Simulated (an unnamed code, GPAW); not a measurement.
# Optical response of a layer of SnPbSe2 (model structure), part 2 of 2

Wanted: the polarisability per area and the absorbance of a SnPbSe2 (model structure) sheet. The cell was made here by substitution or stacking, whether or not such a phase is known. The cell is first relaxed with the unnamed code.

GPAW 26.7.0; DFT, revPBE, plane-wave PAW (GPAW data sets), scalar-relativistic, RPA, optical limit.

So far: Set-up; Relaxation.

### Step 3. Ground state

First the ground state: is it a metal or has it a gap?

This step: DFT, revPBE, plane-wave PAW (GPAW data sets), scalar-relativistic, ground state (GPAW 26.7.0).

The cell differs from the one that the last finished run ended in (c 29.892 → 18.910 Å).

Contents of gs.py:

```python
from ase import Atoms
from ase.dft.bandgap import bandgap
from gpaw import GPAW, PW, FermiDirac

atoms = Atoms(['Pb', 'Sn', 'Se', 'Se'],
              cell=[[4.524104566400, 0.000000000000, 0.000000000000],
                    [0.000000000000, 4.381055326100, 0.000000000000],
                    [0.000000000000, 0.000000000000, 18.909719780000]],
              scaled_positions=[[0.535768305500, 0.500000000000, 0.574146574200],
                                [0.017717898100, 0.000000000000, 0.427345146300],
                                [0.076054104100, 0.000000000000, 0.572631492200],
                                [0.593843372400, 0.500000000000, 0.425853425800]],
              pbc=[True, True, False])
atoms.calc = GPAW(mode=PW(400), xc='revPBE', kpts={'size': (5, 5, 1), 'gamma': True},
                  occupations=FermiDirac(0.05), maxiter=150, txt='gs.txt')
print('energy (eV)', atoms.get_potential_energy())
print('Fermi level (eV)', atoms.calc.get_fermi_level())
print('valence electrons', atoms.calc.get_number_of_electrons())
print('gap (eV)', bandgap(atoms.calc, output=None)[0])
print('direct gap (eV)', bandgap(atoms.calc, direct=True, output=None)[0])
atoms.calc.write('gs.gpw')
```

Command:

```sh
$ OMP_NUM_THREADS=1 python gs.py
```

Numbers of over 12 decimals in the logs are rounded to 6 here.

Log:

```text
__  _  _
 | _ |_)|_||  |
 |__||  | ||/\| - 26.7.0

Versions:
  Python: 3.12.14
  ASE:    3.29.0
  Numpy:  2.5.5
  Scipy:  1.18.1
  Libxc:  7.0.0

Input parameters:
  mode=PW(ecut=400.0),
  kpts=MonkhorstPack(size=(5, 5, 1), gamma=True),
  maxiter=150,
  occupations=Occupations(name='fermi-dirac', width=0.05, fixmagmom=False),
  xc=XC(name='revPBE')

Diagonalizing LCAO Hamiltonian
Converting LCAO to pw mode
    .----------.
   /|          |
  / |          |
 *  |          |
 |  |          |
 |  |          |
 |  |          |
 |  |          |
 |  |          |
 |  |          |
 |  |          |
 |  |   Pb     |
 |  |          |
 |Se|          |
 |  |          |
 |  |    Se    |
 Sn |          |
 |  |          |
 |  |          |
 |  |          |
 |  |          |
 |  |          |
 |  |          |
 |  .----------.
 | /          /
 |/          /
 *----------*

Atoms  # Å, Bohr magnetons
|   | symbol |        x |        y |         z |    initial magnetic moments |
| 0 |     Pb | 2.423872 | 2.190528 | 10.856951 | ( 0.0000,  0.0000,  0.0000) |
| 1 |     Sn | 0.080158 | 0.000000 |  8.080977 | ( 0.0000,  0.0000,  0.0000) |
| 2 |     Se | 0.344077 | 0.000000 | 10.828301 | ( 0.0000,  0.0000,  0.0000) |
| 3 |     Se | 2.686610 | 2.190528 |  8.052769 | ( 0.0000,  0.0000,  0.0000) |

Unit cell  # Å
| periodic |        x |        y |         z |   lengths |    angles |
|      yes | 4.524105 | 0.000000 |  0.000000 |  4.524105 | 90.000000 |
|      yes | 0.000000 | 4.381055 |  0.000000 |  4.381055 | 90.000000 |
|       no | 0.000000 | 0.000000 | 18.909720 | 18.909720 | 90.000000 |

Number of symmetries: 2
Symmetry operations  # r_c * U_cc + t_c -> r_c
|   | kind |            matrix            |
| 0 |  E   |  1, 0, 0,  0, 1, 0,  0, 0, 1 |
| 1 |  σ   |  1, 0, 0,  0,-1, 0,  0, 0, 1 |

BZ-sampling:
  Number of BZ points: 25
  Number of IBZ points: 9

  Monkhorst-Pack size: [5, 5, 1]
  Monkhorst-Pack shift: [0, 0, 0]

K-points  # in reciprocal-cell coordinates
|   |                                coordinates |     weight |
| 0 | (  0.00000000,   0.00000000,   0.00000000) | 0.04000000 |
| 1 | (  0.00000000,   0.20000000,   0.00000000) | 0.08000000 |
| 2 | (  0.00000000,   0.40000000,   0.00000000) | 0.08000000 |
| 3 | (  0.20000000,   0.00000000,   0.00000000) | 0.08000000 |
| 4 | (  0.20000000,   0.20000000,   0.00000000) | 0.16000000 |
| 5 | (  0.20000000,   0.40000000,   0.00000000) | 0.16000000 |
| 6 | (  0.40000000,   0.00000000,   0.00000000) | 0.08000000 |
| 7 | (  0.40000000,   0.20000000,   0.00000000) | 0.16000000 |
| 8 | (  0.40000000,   0.40000000,   0.00000000) | 0.16000000 |

Plane wave coefficients: 6828
Cutoff: 400.0 eV

Spin-components: 1 (collinear spins)
Bands:           26
Projectors:      22
Spin-degeneracy: 2
Datatype:        complex128

Parallelization:
  kpt:    1
  domain: 1
  band:   1

Density:
  Valence electrons: 40.0
  Components: 1
  Grid points: [21 21 90]
  Charge: 0.0  # |e|

Potential:
  Grid points: [21 21 90]

species:
  Pb:
    name:    Lead
    id:
    Z:       82.0
    valence: 14
    core:    68
    charge:  0.0  # [|e|]
    compensation charges:
      type: gauss
      rc: 0.38  # [Å]
      lmax: 2
    cutoffs:
      filter: 2.36  # [Å]
      core: 2.43  # [Å]
    projectors
    | kind |    occ | energy [eV] | rcut [Å] |
    |   6s |  2.000 |     -11.901 |    1.259 |
    |   6p |  2.000 |      -3.435 |    1.275 |
    |   5d | 10.000 |     -21.184 |    1.217 |
    |    s |        |      15.310 |    1.259 |
    |    p |        |      23.776 |    1.275 |
    |    d |        |       6.028 |    1.217 |

    Using partial waves for Pb as LCAO basis

  Sn:
    name:    Tin
    id:
    Z:       50.0
    valence: 14
    core:    36
    charge:  0.0  # [|e|]
    compensation charges:
      type: gauss
      rc: 0.38  # [Å]
      lmax: 2
    cutoffs:
      filter: 2.23  # [Å]
      core: 2.35  # [Å]
    projectors
    | kind |    occ | energy [eV] | rcut [Å] |
    |   5s |  2.000 |     -10.469 |    1.201 |
    |   5p |  2.000 |      -3.642 |    1.270 |
    |   4d | 10.000 |     -25.826 |    1.185 |
    |    s |        |      16.742 |    1.201 |
    |    p |        |      23.569 |    1.270 |
    |    d |        |       1.385 |    1.185 |

    Using partial waves for Sn as LCAO basis

  Se:
    name:    Selenium
    id:
    Z:       34.0
    valence: 6
    core:    28
    charge:  0.0  # [|e|]
    compensation charges:
      type: gauss
      rc: 0.27  # [Å]
      lmax: 2
    cutoffs:
      filter: 1.77  # [Å]
      core: 2.67  # [Å]
    projectors
    | kind |    occ | energy [eV] | rcut [Å] |
    |   4s |  2.000 |     -17.218 |    0.847 |
    |   4p |  4.000 |      -6.473 |    1.005 |
    |    s |        |       9.994 |    0.847 |
    |    p |        |      20.738 |    1.005 |
    |    d |        |       0.000 |    0.847 |

    Using partial waves for Se as LCAO basis

Reference energy: -867518.921812  # eV

eigensolver:
  PPCG
  Converge bands: occupied
  niter=2

density mixing:
  MSR1-Mixer
  Pratt-step length: 0.05
  Maximum mixing coefficient: 0.75
  Old densities: 10
  SVD Regularization: 0.005
  Good broyden scale: 1.0
  Trust region scale: 1.0
  Backstep threshold: 4.0
  History deletion threshold: 6.0
  Fourier metric: weight=20.0, sigma=0.015

occupation numbers:
  Fermi-Dirac:
    width: 0.0500  # eV

poisson solver:
  ecut: 3200.0  # eV

xc functional:
  name: revPBE with 2 nearest neighbor stencil

convergence criteria:
- Maximum [total energy] change in last 3 cyles: 0.0005 eV / valence electron
- Maximum integral of absolute [dens]ity change: 0.0001 electrons / valence electron
- Maximum integral of absolute [eigenst]ate change: 4e-08 eV^2 / valence electron
maximum number of iterations: 150

SCF iterations
|iter     |      energy | eigst |  dens |
|iter:   1||  -15.904808 | -0.20 |       |
|iter:   2||  -15.767488 | -1.89 | -1.20 |
|iter:   3||  -15.352828 | -1.57 | -1.25 |
|iter:   4||  -15.395968 | -2.07 | -1.77 |
|iter:   5||  -15.353939 | -2.30 | -1.91 |
|iter:   6||  -15.350030 | -3.34 | -2.17 |
|iter:   7||  -15.350017c| -4.22 | -2.76 |
|iter:   8||  -15.350063c| -5.50 | -3.28 |
|iter:   9||  -15.350068c| -6.32 | -3.81 |
|iter:  10||  -15.350069c| -7.10 | -4.31c|
|iter:  11||  -15.350069c| -7.68c| -4.84c|

Converged in 11 steps
Energy contributions relative to reference atoms: (reference = -867518.921812)

Energy contributions:
  Kinetic:          29.854139
  Coulomb:         -31.625889
  Zero:             -0.006019
  External:          0.000000
  Xc:              -13.572299
  Entropy:          -0.000001
  Spinorbit:         0.000000
  ----------------------------
  Free energy:     -15.350069
  Extrapolated:    -15.350069

dipole moment: (-23.478985, -30.935457, 0.075974)  # |e|*Ang

Fermi level: -0.766
Eigenvalues  # (at kpt = [0.000, 0.000, 0.000])
| band index |      eig [eV] | occ [0-2] |
|          0 |       -22.459 |     2.000 |
|        ... |               |           |
|         12 |        -8.438 |     2.000 |
|         13 |        -6.797 |     2.000 |
|         14 |        -4.477 |     2.000 |
|         15 |        -4.039 |     2.000 |
|         16 |        -3.984 |     2.000 |
|         17 |        -2.926 |     2.000 |
|         18 |        -2.904 |     2.000 |
|         19 |        -1.954 |     2.000 |
|         20 |         0.425 |     0.000 |
|         21 |         2.052 |     0.000 |
|         22 |         2.410 |     0.000 |
|         23 |         2.824 |     0.000 |
|         24 |         2.940 |     0.000 |
|         25 |         3.224 |     0.000 |

Gap: 1.237 eV
Transition (v -> c):
  (s=0, k=6, n=19, [0.40, 0.00, 0.00]) -> (s=0, k=2, n=20, [0.00, 0.40, 0.00])
Direct/indirect transitions are different
Direct gap: 1.263 eV
Transition at: (s=0, k=6, n=19, [0.40, 0.00, 0.00])
vacuum-level: 3.009  # V

--- standard output ---
energy (eV) -15.350069
Fermi level (eV) -0.765966
valence electrons 40.0
gap (eV) 1.237234
direct gap (eV) 1.263177
```

This step gave:

- energy: -15.35 eV
- Fermi energy: -0.7660 eV
- gap on the k-mesh: 1.237 eV
- direct gap on the mesh: 1.263 eV
- electrons: 40

There is a gap, 1.24 eV on this mesh (points off the mesh can give less), so no carriers' term is needed.

### Step 4. Bands for the response

The response needs many more empty bands than the density does.

This step: DFT, revPBE, plane-wave PAW (GPAW data sets), scalar-relativistic, bands at fixed density (GPAW 26.7.0).

Contents of nscf.py:

```python
from ase.dft.bandgap import bandgap
from gpaw import GPAW, FermiDirac

calc = GPAW('gs.gpw').fixed_density(kpts={'size': (14, 15, 1), 'gamma': True}, nbands=82, convergence={'bands': 76},
                                    occupations=FermiDirac(0.001), txt='nscf.txt')
print('gap (eV)', bandgap(calc, output=None)[0])
print('direct gap (eV)', bandgap(calc, direct=True, output=None)[0])
print('top band over the Fermi level (eV)', min(calc.get_eigenvalues(kpt=k)[75] for k in range(len(calc.get_ibz_k_points()))) - calc.get_fermi_level())
calc.write('full.gpw', mode='all')
```

Command:

```sh
$ OMP_NUM_THREADS=1 python nscf.py
```

Log:

```text
Diagonalizing LCAO Hamiltonian
Converting LCAO to pw mode
convergence criteria:
- Maximum integral of absolute [eigenst]ate change: 4e-08 eV^2 / valence electron
maximum number of iterations: 150

SCF iterations
|iter     |      energy | eigst |  dens |
|iter:   1||             | +3.46 |       |
|iter:   2||             | +2.18 |       |
|iter:   3||             | +1.45 |       |
|iter:   4||             | +0.59 |       |
|iter:   5||             | -0.02 |       |
|iter:   6||             | -0.58 |       |
|iter:   7||             | -1.09 |       |
|iter:   8||             | -1.61 |       |
|iter:   9||             | -2.11 |       |
|iter:  10||             | -2.61 |       |
|iter:  11||             | -3.10 |       |
|iter:  12||             | -3.59 |       |
|iter:  13||             | -4.06 |       |
|iter:  14||             | -4.55 |       |
|iter:  15||             | -4.97 |       |
|iter:  16||             | -5.42 |       |
|iter:  17||             | -5.83 |       |
|iter:  18||             | -6.26 |       |
|iter:  19||             | -6.66 |       |
|iter:  20||             | -7.03 |       |
|iter:  21||             | -7.34 |       |
|iter:  22||             | -7.66c|       |
SCF steps: 22
  __  _  _
 | _ |_)|_||  |
 |__||  | ||/\| - 26.7.0

Versions:
  Python: 3.12.14
  ASE:    3.29.0
  Numpy:  2.5.5
  Scipy:  1.18.1
  Libxc:  7.0.0

Input parameters:
  mode=PW(ecut=400.0),
  convergence={'bands': 76},
  gpts=array([21, 21, 90]),
  kpts=MonkhorstPack(size=(14, 15, 1), gamma=True),
  maxiter=150,
  nbands=82,
  occupations=Occupations(name='fermi-dirac', width=0.001, fixmagmom=False),
  parallel={},
  xc=XC(name='revPBE')

--- standard output ---
gap (eV) 1.213222
direct gap (eV) 1.213222
top band over the Fermi level (eV) 15.920916
```

This step gave:

| Quantity | Value |
| --- | --- |
| gap on the k-mesh | 1.213 eV |
| direct gap on the mesh | 1.213 eV |

### Step 5. Dielectric function, RPA

Local fields let the induced charge screen the field inside the cell, which as a rule lowers ε, most along directions where the density is uneven.

This step: DFT, revPBE, plane-wave PAW (GPAW data sets), scalar-relativistic, RPA, optical limit (GPAW 26.7.0).

Contents of df.py:

```python
from gpaw.response.df import DielectricFunction

df = DielectricFunction('full.gpw', frequencies={'type': 'nonlinear', 'domega0': 0.03, 'omega2': 8},
                        ecut=80,
                        eta=0.1,
                        nbands=76,
                        truncation='2D',
                        txt='df.txt')
for direction in ['x', 'y', 'z']:
    df.get_polarizability(xc='RPA', direction=direction, filename=f'df_{direction}.csv')
```

Command:

```sh
$ OMP_NUM_THREADS=1 python df.py
```

Log:

```text
Using integrator: PointIntegrator
NonLinearFrequencyDescriptor(from 0.000 to 39.674 eV, 434 points)
Nonperiodic BCs:  [False False  True]
Using integrator: PointIntegrator
NonLinearFrequencyDescriptor(from 0.000 to 39.674 eV, 434 points)
Nonperiodic BCs:  [False False  True]

Calculating chi0 body with:
    Ground state adapter containing:
    Number of spins: 1
    Number of kpoints: 210
    Number of irreducible kpoints: 64
    Number of completely occupied states: 20
    Number of partially occupied states: 20

    Linear response parametrization:
    q_c: [0.0, 0.0, 0.0]
    Number of frequency points: 434
    Planewave cutoff: 80.0
    Number of bands: 76
    Number of planewaves: 619
    Broadening (eta): 0.1

Integrating chi0 body.

Symmetries of q_c:
    Direct symmetries (Uq -> q): 2
    Indirect symmetries (TUq -> q): 2
In total 4 allowed symmetries.

64 groups of equivalent kpoints. 69.523810% reduction.

Integral kind: spectral function

Calculating chi0 optical extensions with:
    Ground state adapter containing:
    Number of spins: 1
    Number of kpoints: 210
    Number of irreducible kpoints: 64
    Number of completely occupied states: 20
    Number of partially occupied states: 20

    Linear response parametrization:
    Number of frequency points: 434
    Planewave cutoff: 80.0
    Number of bands: 76
    Number of planewaves: 619
    Broadening (eta): 0.1
Integrating chi0 head and wings.

Symmetries of q_c:
    Direct symmetries (Uq -> q): 2
    Indirect symmetries (TUq -> q): 2
In total 4 allowed symmetries.

64 groups of equivalent kpoints. 69.523810% reduction.

Integral kind: spectral function wings
```

Numbers from this step:

| Quantity | Value |
| --- | --- |
| static polarisability along x | 7.199 Å |
| strongest absorbance peak | 2.849 eV |
| peak absorbance | 19.52 % |

Some rows of df_x.csv (energy; Re and Im without local fields; Re and Im with them):

```text
0.000000, 8.217837, 0.000000, 7.199158, 0.000000
0.460735, 8.567952, 0.165696, 7.497811, 0.141231
0.943989, 10.178547, 0.696115, 8.867998, 0.591276
1.451455, 11.907670, 4.609047, 10.459125, 3.720308
1.984998, 13.658553, 10.340277, 11.913327, 8.234074
2.546682, 4.030363, 13.714093, 4.004370, 11.592689
3.138794, -2.611305, 10.980214, -1.683853, 10.026641
3.763875, -3.759928, 4.572523, -3.561231, 4.334499
4.424758, -3.298725, 2.959823, -3.143264, 2.896387
5.124608, -2.408803, 2.129020, -2.157313, 2.139227
5.866977, -1.239303, 1.214328, -1.370939, 1.167253
6.655862, -0.735865, 1.488603, -0.915389, 1.149562
7.495775, -0.476669, 1.567698, -0.622310, 1.077448
8.391833, -1.377044, 1.536896, -0.872878, 1.214962
9.349861, -0.907475, 1.059058, -0.750155, 0.793889
10.376517, -0.934950, 0.912691, -0.598062, 0.699215
11.479449, -0.940668, 0.575524, -0.660003, 0.681219
12.667487, -0.801146, 0.423984, -0.596562, 0.475462
13.950874, -0.638946, 0.255433, -0.565304, 0.274973
15.341572, -0.514806, 0.199024, -0.424848, 0.197309
```

The absorbance of the free sheet has structure finer than the step of the table below, so its rows give means over 1 eV, whole bins alone (the curve runs from 0 to 15.8 eV). Peaks (eV: height): E ∥ x 2.9: 19.5, 8.1: 7.10; E ∥ y 2.8: 19.1, 8.0: 7.08.

Values under the direct gap are tails of Lorentzian lines. Absorbance of the free sheet against photon energy; means over each step:

| photon energy (eV) | E ∥ x (%) | E ∥ y (%) |
| --- | --- | --- |
| 1 | 1.06 | 1.06 |
| 2 | 9.60 | 11.0 |
| 3 | 16.4 | 16.1 |
| 4 | 9.39 | 9.25 |
| 5 | 5.93 | 6.05 |
| 6 | 4.43 | 5.04 |
| 7 | 4.38 | 4.89 |
| 8 | 5.96 | 5.83 |
| 9 | 5.21 | 4.95 |
| 10 | 4.53 | 4.10 |
| 11 | 4.57 | 4.05 |
| 12 | 4.10 | 3.80 |
| 13 | 3.64 | 3.47 |
| 14 | 2.42 | 2.28 |
| 15 | 1.96 | 1.89 |

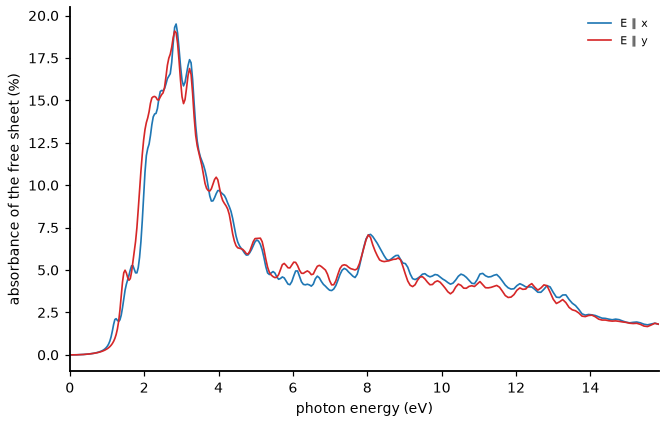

Absorbance of the free sheet, plotted against photon energy.

The Im polarisability per area has structure finer than the step of the table below, so its rows give means over 1 eV, whole bins alone (the curve runs from 0 to 15.8 eV). Peaks (eV: height): E ∥ x 2.8: 13.5; E ∥ y 2.8: 13.3; E ∥ z 7.7: 0.306, 15.4: 1.32.

Values under the direct gap are tails of Lorentzian lines. Im polarisability per area against photon energy; means over each step:

| photon energy (eV) | E ∥ x (Å) | E ∥ y (Å) | E ∥ z (Å) |
| --- | --- | --- | --- |
| 1 | 1.38 | 1.34 | 6.9e-4 |
| 2 | 8.19 | 9.62 | 0.00304 |
| 3 | 10.5 | 10.4 | 0.0101 |
| 4 | 4.15 | 4.09 | 0.0168 |
| 5 | 2.00 | 2.04 | 0.0348 |
| 6 | 1.22 | 1.40 | 0.0413 |
| 7 | 1.03 | 1.16 | 0.103 |
| 8 | 1.24 | 1.22 | 0.208 |
| 9 | 0.965 | 0.915 | 0.152 |
| 10 | 0.747 | 0.673 | 0.178 |
| 11 | 0.685 | 0.604 | 0.222 |
| 12 | 0.561 | 0.517 | 0.337 |
| 13 | 0.457 | 0.436 | 0.416 |
| 14 | 0.279 | 0.263 | 0.688 |
| 15 | 0.210 | 0.202 | 1.05 |

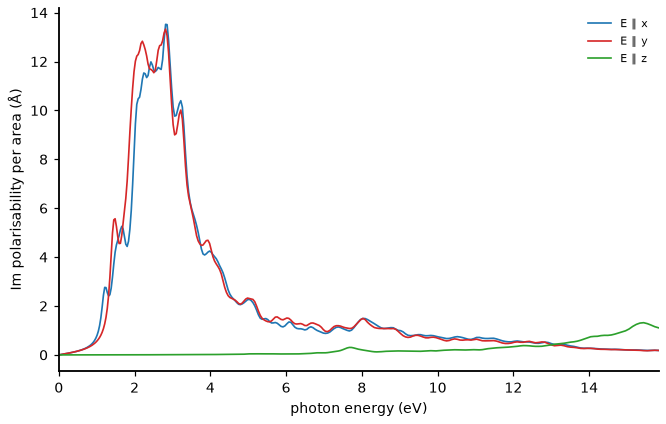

Im polarisability per area against photon energy.

Table of Re polarisability per area by photon energy:

| photon energy (eV) | E ∥ x (Å) | E ∥ y (Å) | E ∥ z (Å) |
| --- | --- | --- | --- |
| 0 | 7.20 | 7.59 | 0.411 |
| 1 | 9.19 | 9.46 | 0.414 |
| 2 | 11.7 | 10.3 | 0.423 |
| 3 | -2.16 | -2.95 | 0.436 |
| 4 | -2.80 | -3.29 | 0.454 |
| 5 | -1.95 | -1.89 | 0.486 |
| 6 | -1.13 | -1.24 | 0.502 |
| 7 | -0.763 | -1.02 | 0.576 |
| 8 | -0.473 | -0.693 | 0.432 |
| 9 | -0.880 | -1.06 | 0.507 |
| 10 | -0.724 | -0.796 | 0.572 |
| 11 | -0.571 | -0.637 | 0.606 |
| 12 | -0.601 | -0.547 | 0.669 |
| 13 | -0.664 | -0.688 | 0.736 |
| 14 | -0.561 | -0.543 | 0.782 |
| 15 | -0.453 | -0.444 | 0.690 |

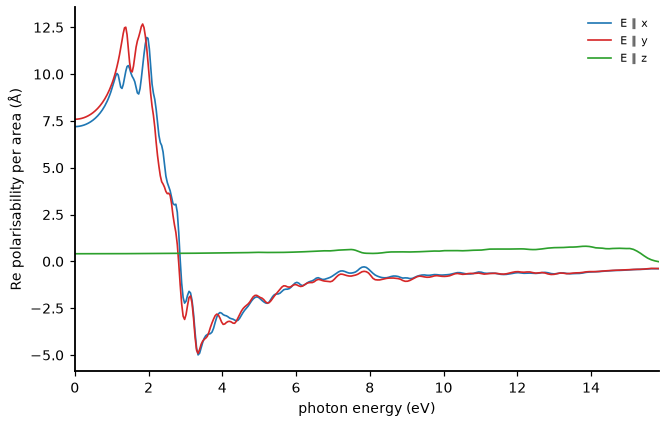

Re polarisability per area against photon energy.

### Step 6. Outcome

```yaml
static_polarisability_along_x: 7.20 Å
strongest_absorbance_peak: 2.85 eV
peak_absorbance: 19.5 %
```

At this level (revPBE, RPA) the SnPbSe2 sheet has a static in-plane polarisability of 7.20 Å and absorbs 14.1 % of green light at normal incidence (E ∥ x). In the base run the highest peak of the absorbance is 19.5 % of normally incident light, at 2.85 eV (E ∥ x, up to 16 eV). On the mesh the gap is 1.21 eV and the least direct gap 1.21 eV. Excitons and phonon-assisted transitions are missing; revPBE gaps are as a rule too small, which pulls the onset down and the polarisability up, while the missing spin-orbit coupling works the other way with such heavy atoms. Spin-orbit coupling is left out although heavy atoms are present. The sum runs over mesh points, so small or evenly spaced maxima can still be ripples of the mesh. The curves end at 16 eV, about where the summed bands run out. GPAW gives the polarisability directly, with the Coulomb interaction cut off across the sheet.

[Machine, clock and banner lines and Python warnings are left out of the logs.]

[Logs are printed without paths, hosts, clocks, repeated set-up lines and the standing remarks that a program may print on its own settings, such as how far it seeks lower states.]

[Hosts, paths, dates, database ids (printed as entryN), source tags and the programs' standing remarks are cut or masked in the printed files.]
